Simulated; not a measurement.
# ZnP2O6 (C2/c): P_i (4-fold void), q = 0, part 2 of 2

How does the lattice of ZnP2O6 (C2/c) respond to P_i (4-fold void) at charge 0, and which states lie at the filling edge? The model is a cell of 72 host atoms with 1 P put in.

Plane-wave PAW DFT, PBEsol; relaxation and single points of a defect supercell.

So far: Starting point; Relaxing the atoms, PBEsol.

## 2. Relaxing the atoms, PBEsol (continued)

Level of this step: plane-wave PAW DFT, PBEsol; relaxation of all atoms of a defect supercell.

Step by step:

```csv
step,energy less that of the first step (eV),largest force component (eV/Å)
1,0.0000,5.7945
2,-2.1849,3.1678
3,-3.7166,0.5943
4,-4.0780,0.5141
5,-4.2375,0.7957
6,-4.4682,0.8585
7,-4.7317,0.6503
8,-4.9591,0.7195
9,-5.1194,0.4772
10,-5.2309,0.5888
11,-5.2450,0.4462
12,-5.2430,0.3164
13,-5.3001,0.1463
14,-5.3056,0.1098
15,-5.3085,0.0471
16,-5.3087,0.0136
17,-5.3087,0.0136
```

Relaxation step 12 was tried and not accepted.

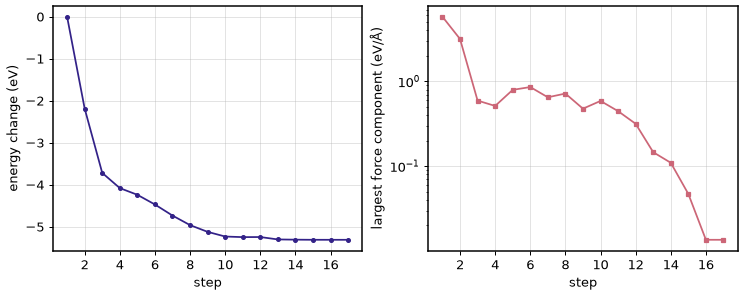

Energy and largest force along the relaxation.

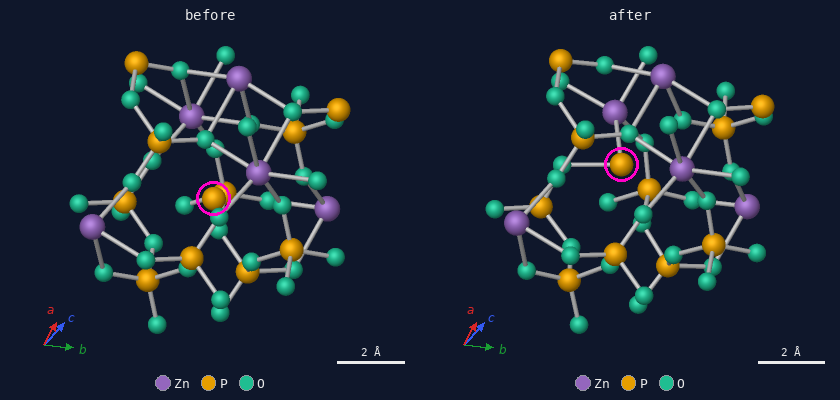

Before and after: the atoms that start within 5 Å of the centre. P73, which moves most, is ringed if it is among them.

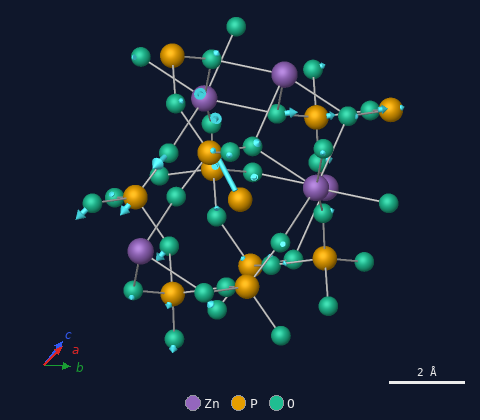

Displacements in the relaxation from the typed sites near the centre, exaggerated, the mean shift taken out; the longest in the cell stands for 1.16 Å.

The atoms that moved most (Å, from the sites as typed, ahead of the random displacement, the mean shift of all atoms taken out):

| atom | dx | dy | dz | length |
| --- | --- | --- | --- | --- |
| P73 | 0.076 | 0.639 | -0.962 | 1.157 |
| O35 | -0.586 | -0.175 | 0.071 | 0.615 |
| O40 | 0.369 | 0.037 | -0.101 | 0.384 |
| Zn8 | 0.270 | -0.070 | -0.262 | 0.382 |
| O71 | -0.164 | -0.320 | -0.104 | 0.374 |
| P19 | -0.216 | -0.270 | -0.026 | 0.347 |
| O47 | 0.132 | 0.130 | 0.251 | 0.312 |
| O63 | -0.093 | -0.277 | -0.078 | 0.302 |

The largest force component ends at 0.0136 eV/Å, within the tolerance of 0.02 eV/Å. The energy fell by 5.31 eV, counted from the randomly displaced start.

Neighbours of P73 at the end:

| atom | distance (Å) |
| --- | --- |
| O35 | 1.812 |
| Zn8 | 2.189 |
| O47 | 2.283 |
| O41 | 2.690 |
| P19 | 2.773 |
| O55 | 2.921 |
| O63 | 2.934 |
| O66 | 3.128 |
| O59 | 3.161 |
| O40 | 3.187 |

Among the atoms that came to bonding distance: O35–P73 1.81 Å (from 2.29).

## 3. Levels and charges at this geometry

Defect states can disperse in a cell of this size, so the energy is taken again at a 2×2×2 shifted mesh, on the relaxed structure. This run also reports how far each state near the gap is spread, and the spin density at the nuclei.

The sampling is now a 2×2×2 shifted mesh.

The input, q0_M1.point/input.yaml:

```yaml
crystal:
  checkpoint: "../q0_M1.relax.run"
  host: checkpoint
basis:
  ecutwfc: 420
  xc_grid: 2
hamiltonian:
  xc: pbesol
kpoints:
  mp_grid: { grid: [2, 2, 2], shift: [0.5, 0.5, 0.5] }
magnetization:
  spin_polarized: true
  initial_magnetization: 1
  spin_locking: { lock_magnetization: hard }
scf:
  occupations: { method: fermi_dirac, width: 0.01 }
  max_iter: 60
output:
  forces: true
  eigenvalues: true
  charged_corrections:
    epsilon: [2.92, 3.0, 2.95]
    static_epsilon: [[6.07, 0.0, -0.33], [0.0, 7.97, 0.0], [-0.33, 0.0, 7.91]]
    defect_position: [0.968488, 0.281512, 0.218488]
  eigenstates: { localisation: true }
  populations: true
  efg: {}
  band_densities: [{ bands: [v1, v1] }, { bands: [c1, c1] }]
  write_density: true
  write_potential: true
  volumetric_format: npy
checkpoint:
  read: "../q0_M1.relax.run"
  write: "../q0_M1.point.run"
  compress: false
  write_wavefunctions: false
  write_every: 100000
```

The run is started by

```console
$ dft run input.yaml --threads 4 --pin off --max-ram 7536MiB --backend cpu --events-out ev --progress --plain --runs-dir out
```

Numbers of over 12 decimals in the logs are rounded to 6 here.

What it wrote:

```text
[...]
crystal.checkpoint: the structure is that of <dir>, a `relax` run, at its step 17: its result, under pbesol at a charge of 0 e; 73 atoms read, 0 with a starting moment; crystal.structure_sha256 for this input is
[...]
Crystal: 73 atoms, lattice volume = 823.122 Å³
Basis set: ecut = 420 eV, 16069 PW (Γ), exchange–correlation on 144×128×180 points (8 copies of the dense FFT grid, shifted against one another)
Bands: 308, of which v1, the nominal top of the filled ones, is band 235 counted from 1 (234 counted from 0)
Symmetry: 1 space group operations
[...]
k-points: 4 of 8 (time reversal used)
[...]
Starting moments: Σ|m| = 1 μB on 73 of 73 sites; this step starts from the density that it was given
[...]
SCF iter   6: F=-65771.075130 eV  HF=-65771.075130 eV  |F-HF|=1.06e-9  |Δ(HF+E_count)|=   2.28e-8  Δρ=7.22e-7 (↑7.18e-7 ↓7.22e-7)  dr2=1.59e-8  dr2_m=1.32e-10  M=1.000 μB ∫|m|=1.074 μB  ethr=2.13e-11  ⟨swp⟩=11.5  Hψ=14880  notcnv=0
SCF 1 converged in 6 iterations: F = -65771.075130 eV  dr2 = 1.59e-8
[...]
SCF converged after 6 iterations
Stability checked in part: among states of this total moment the steps that led to this state did not find it unstable. No probe was made; neither looks for a lower state of another moment (fixed_total_moment; see scf.lower_state_search)
Magnetization: 1.0000 μB (235.0000 up, 234.0000 down)
Absolute magnetization: 1.0778 μB (∫|ρ↑−ρ↓|, with the PAW one-centre terms)
[...]
Per-site moments (μB) at R_I (Å): [(4.5807349143665954e-5, 0.824794), (2.0345515129634697e-6, 0.822223), (3.489903280248557e-6, 0.820539), [... 70 left out ...]
Free energy (F): -65771.075130 eV
[...]
Internal energy: -65771.075130 eV  (E = F + TS)
E sigma→0 (E₀):  -65771.075130 eV
Fermi energy:    8.422362 (↑ 8.827325, ↓ 8.195519) eV
[...]
--- Forces (eV/Å), atoms counted from 1 ---
  atom   1  Zn     0.00294128     0.00026694     0.00005011
  atom   2  Zn    -0.00148672    -0.00476155    -0.00157182
  [... 18 atoms left out ...]
  atom  21  P      0.01820724    -0.00760998    -0.00266253
  [... 13 atoms left out ...]
  atom  35  O     -0.01021904     0.00822312    -0.00605884
  [... 1 atom left out ...]
  atom  37  O     -0.00827575     0.00887568    -0.00064467
  [... 3 atoms left out ...]
  atom  41  O      0.00190893    -0.00100595     0.01171856
  [... 5 atoms left out ...]
  atom  47  O     -0.00167519     0.01140910     0.00827941
  [... 2 atoms left out ...]
  atom  50  O     -0.00111865     0.00008872    -0.00388096
  [... 4 atoms left out ...]
  atom  55  O      0.00488814    -0.00189893    -0.00319584
  [... 3 atoms left out ...]
  atom  59  O      0.00015199     0.00004654     0.00272948
  [... 3 atoms left out ...]
  atom  63  O      0.00473970     0.00189541     0.00903213
  [... 9 atoms left out ...]
  atom  73  P     -0.01304978     0.00284857     0.00318099
  max |Σ_I F_I| component: 2.69e-5 eV/Å
--- PAW observables at the nuclei: V_zz in 10²¹ V/m², potentials from the cell's mean, atoms counted from 1 ---
  [... 40 lines on atoms farther from the defect left out ...]
  atom  21  P  V_zz =    -6.878295   η = 0.2920   by run symmetry: allowed
            electrostatic potential = -1489.144291 V   contact ρ = 15949.616874 e/Å³   contact ρ_s (e/Å³): all electrons +0.000217, valence +0.000194
  [... 26 lines on atoms farther from the defect left out ...]
  atom  35  O  V_zz =    -9.124717   η = 0.9243   by run symmetry: allowed
[...]
atom  37  O  V_zz =    +9.870905   η = 0.2083   by run symmetry: allowed
[...]
atom  41  O  V_zz =    +9.344062   η = 0.4835   by run symmetry: allowed
[...]
atom  47  O  V_zz =    +8.810784   η = 0.4067   by run symmetry: allowed
[...]
atom  50  O  V_zz =   +13.948160   η = 0.3257   by run symmetry: allowed
[...]
atom  55  O  V_zz =   +14.322449   η = 0.2748   by run symmetry: allowed
[...]
atom  59  O  V_zz =   +14.269230   η = 0.2819   by run symmetry: allowed
[...]
atom  63  O  V_zz =   +13.496842   η = 0.3944   by run symmetry: allowed
[...]
atom  73  P  V_zz =   +22.406538   η = 0.8522   by run symmetry: allowed
[...]
--- Band table (eV; the first three rows and the last of 8) ---
[...]
[... further k-points left out ...]
--- Löwdin populations: 73 sites ---
  site symbol       q [e]    m [muB]
     0     Zn     10.4752    -0.0001
     1     Zn     10.4794    -0.0000
  [... 18 atoms left out ...]
    20      P      2.8314     0.0001
  [... 13 atoms left out ...]
    34      O      6.6773     0.0240
  [... 1 atom left out ...]
    36      O      6.8691     0.0001
  [... 3 atoms left out ...]
    40      O      6.8809     0.0373
  [... 5 atoms left out ...]
    46      O      6.8403     0.0113
  [... 2 atoms left out ...]
    49      O      6.7152    -0.0000
  [... 4 atoms left out ...]
    54      O      6.7117     0.0119
  [... 3 atoms left out ...]
    58      O      6.7160     0.0013
  [... 3 atoms left out ...]
    62      O      6.7069     0.0034
  [... 9 atoms left out ...]
    72      P      5.0742     0.8606
  spilling = 0.015327 (of n_electrons = 469.000000)
--- Band densities, each state counted as filled ---
  window                                       electrons  max residual (eV)  cut levels
  bands: [v1, v1]                    1.000000 + 1.000000             5.0e-4           0
  bands: [c1, c1]                    1.000000 + 1.000000             2.5e-4           0
```

Run time: 3.8 min. Hardware: 4 threads of Arm Neoverse V1, shared host; peak memory 5.1 GiB.

The column dr2 measures how far the density is from self-consistency, as an energy; F and HF (Harris–Foulkes) agree once it is small.

Under PBEsol at a 2×2×2 shifted mesh the largest force component on this structure is 0.02 eV/Å.

From eigenstates.tsv, first k-point; energies on the run's zero. The participation number counts the atoms that a state is spread over, of 73; bands count from 0.

```csv
spin,band,energy (eV),occupation,participation,largest share on,share
down,228,4.465,1.00,34.2,O30,0.07
down,229,4.497,1.00,36.4,O33,0.06
down,230,4.534,1.00,25.4,O69,0.09
down,231,4.543,1.00,30.8,Zn6,0.08
down,232,4.743,1.00,10.7,O47,0.21
down,233,7.334,1.00,3.8,P73,0.46
down,234,9.066,0.00,2.7,P73,0.60
down,235,9.872,0.00,65.5,Zn4,0.04
down,236,10.907,0.00,40.2,P73,0.08
down,237,11.126,0.00,41.8,Zn4,0.09
down,238,11.250,0.00,48.1,Zn2,0.05
up,229,4.493,1.00,38.9,O33,0.05
up,230,4.525,1.00,25.4,O33,0.09
up,231,4.535,1.00,31.6,Zn6,0.07
up,232,4.628,1.00,18.9,O47,0.16
up,233,7.132,1.00,3.8,P73,0.46
up,234,7.788,1.00,2.4,P73,0.63
up,235,9.855,0.00,65.9,Zn4,0.04
up,236,10.816,0.00,21.3,P73,0.17
up,237,11.106,0.00,41.7,Zn4,0.09
up,238,11.225,0.00,45.7,P11,0.04
up,239,11.313,0.00,40.5,Zn3,0.09
```

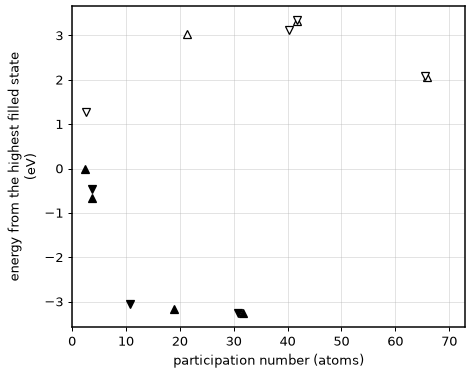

States next to the filling edge at the first k-point: energy against spread. Filled marks are occupied, open marks empty; triangles up and down are the spins.

Under PBEsol at the first k-point of a 2×2×2 shifted mesh, the highest filled state is spin up, spread over 2 of 73 atoms, and the lowest empty one, 1.28 eV above it, is spin down, spread over 3 of 73 atoms.

Valence electrons by atom (Löwdin), nearest atoms first, with the excess over far atoms of the same element, which can also hold differences between inequivalent host sites (the log counts sites from 0):

```csv
atom,distance from the centre (Å),electrons,excess
P73,1.16,5.074,2.243
O59,2.20,6.716,-0.114
O37,2.37,6.869,0.039
O35,2.46,6.677,-0.153
O63,2.57,6.707,-0.123
O47,2.72,6.840,0.010
O41,2.74,6.881,0.051
P21,2.80,2.831,0.001
```

The largest moments in the atoms' spheres: P73 0.22, O41 0.03, O35 0.02, O55 0.01, O47 0.01, O66 0.01 μB.

Contact couplings A = (2/3) μ0 ge μB gN μN ρs / (2S h), for each element's most abundant magnetic isotope:

```
atom  isotope  distance from the centre (Å)  contact spin density (e/Å³)  A (MHz)
 P73      31P                          1.16                        0.772    207.3
 P19      31P                          3.04                        0.340     91.3
 P15      31P                          3.58                        0.212     56.9
 O41      17O                          2.74                        0.598    -53.7
 Zn8     67Zn                          3.29                        -1.27    -52.6
 O47      17O                          2.72                        0.423    -38.0
 O55      17O                          2.88                        0.324    -29.1
 O35      17O                          2.46                        0.307    -27.6
 O66      17O                          4.07                        0.139    -12.5
 O63      17O                          2.57                       0.0740     -6.6
```

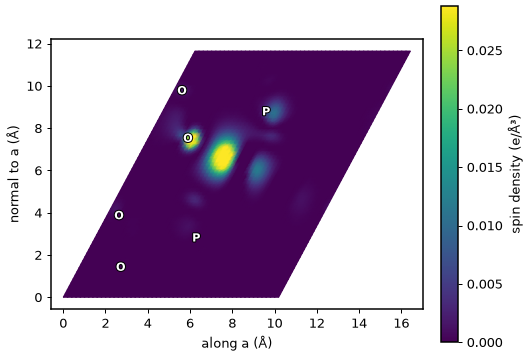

Spin density in the ac plane at fractional y = 0.282, through the centre, with atoms of P and O within 0.45 Å of it.

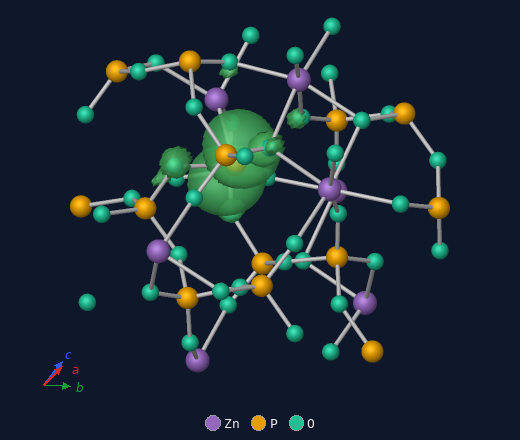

Surface of spin density = 0.027 e/Å³, which holds about 70 % of the integral of its size. Atoms within 5.5 Å of the centre are drawn. Bonds to atoms that aren't drawn are left out.

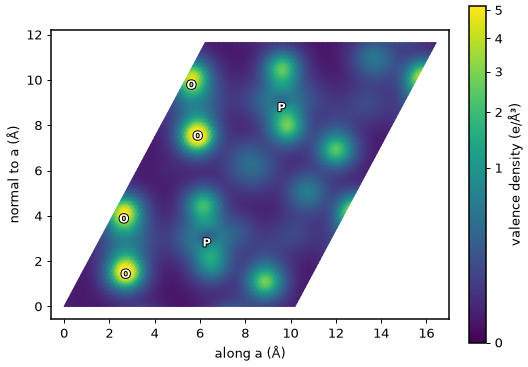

Valence density in the ac plane at fractional y = 0.282, through the centre, with atoms of P and O within 0.45 Å of it. It is the smooth field of the valence electrons, not physical close to the nuclei. The colour scale is stretched toward low values.

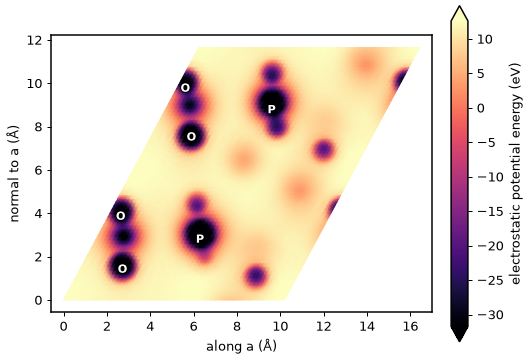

Electrostatic potential energy in the ac plane at fractional y = 0.282, through the centre, with atoms of P and O within 0.45 Å of it. With pseudopotentials it is smooth inside the atoms' cores, unlike the true potential.

## 4. Results

```
charge                                                                 : 0
total moment                                                           : 1.00 μB, locked in the input
energy gained in the first finished relaxation of this state as set up : 5.31 eV, from the start as set up
largest displacement from the places given at the start                : 1.16 Å
neighbours of P73                                                      : O 1.81, Zn 2.19, O 2.28, O 2.69, P 2.77, O 2.92, O 2.93 Å
highest filled state at the first k-point                              : spin up, spread over 2 of 73 atoms
lowest empty state at the first k-point                                : 1.28 eV above it, spin down, spread over 3 of 73 atoms
largest contact hyperfine coupling                                     : 207 MHz (31P, P73)
```

In words: At charge 0 the cell relaxes by 5.31 eV from its start (a figure that depends in part on that start) in its first finished relaxation; after the last one (PBEsol) atoms stand up to 1.16 Å from the places given at the start; at the first k-point the highest filled state is spread over 2 of 73 atoms and the lowest empty one lies 1.28 eV above it. The energy fell by 5.309 eV from the randomly displaced start; against the sites as typed, P73 ends farthest off, by 1.16 Å, once the mean shift is taken out. P73 ends 1.16 Å from where it was put, so the defect's name tells the start alone. What this leaves open: PBEsol makes the gap too small and tends to spread out bound carriers.

[Logs are printed without paths, hosts, clocks, repeated set-up lines and the standing remarks that a program may print on its own settings, such as how far it seeks lower states.]

[Hosts, paths, dates, database ids (printed as entryN), source tags and the programs' standing remarks are cut or masked in the printed files.]

[A defect's name tells the site on which it was built; relaxed atoms can leave that site.]

[For some hosts the program warned that the k-mesh of the response run may be too coarse for force constants and the static dielectric constant; such warnings are not shown here.]
